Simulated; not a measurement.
# I on the O site in CaZnSi₂O₆: how the atoms around it move

I on the O site in CaZnSi₂O₆, a crystal with space group C2/c: neutral, in a supercell of 40 atoms whose total spin moment was set to 1 μB. The atoms were relaxed with PBEsol.

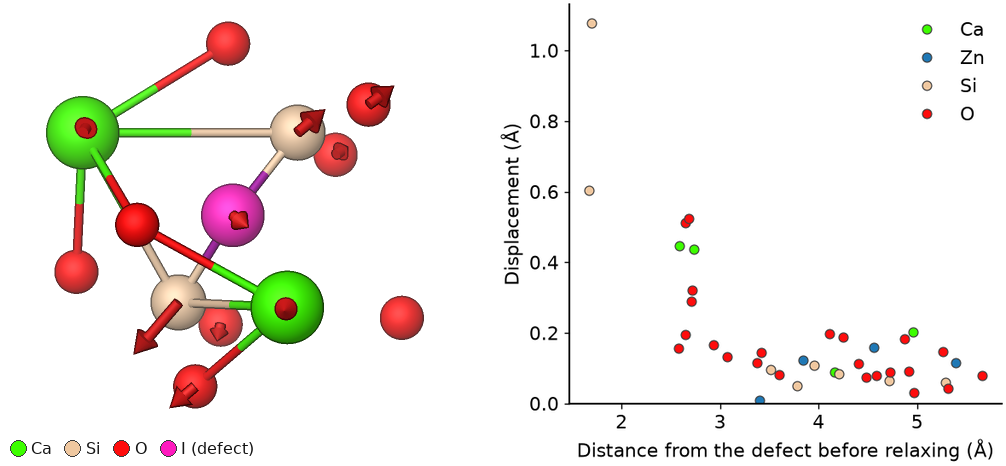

Left: the surroundings of the defect before relaxing, with arrows that show the displacements. Right: how far each other atom moves.

The nearest neighbours of the I atom are two Si. Their distance from it grows from 1.68 to 2.61 Å on average. They don't all do so alike: afterwards they lie between 2.37 and 2.85 Å away. Five O and two Ca from farther out come as near as that, 2.76–2.96 Å away. I itself leaves the site's centre by 0.39 Å. The largest displacement of another atom is 1.08 Å; beyond 3.3 Å, half the shortest distance between a defect and its periodic image, no atom moves by more than 0.21 Å.

Run time: 94 s on 4 threads of Arm Neoverse V2, shared host (relaxation of atoms, PBEsol, spin-polarised, Ca4Zn4Si8IO23, 40 atoms, k-mesh 1×1×1, cutoff 420 eV).
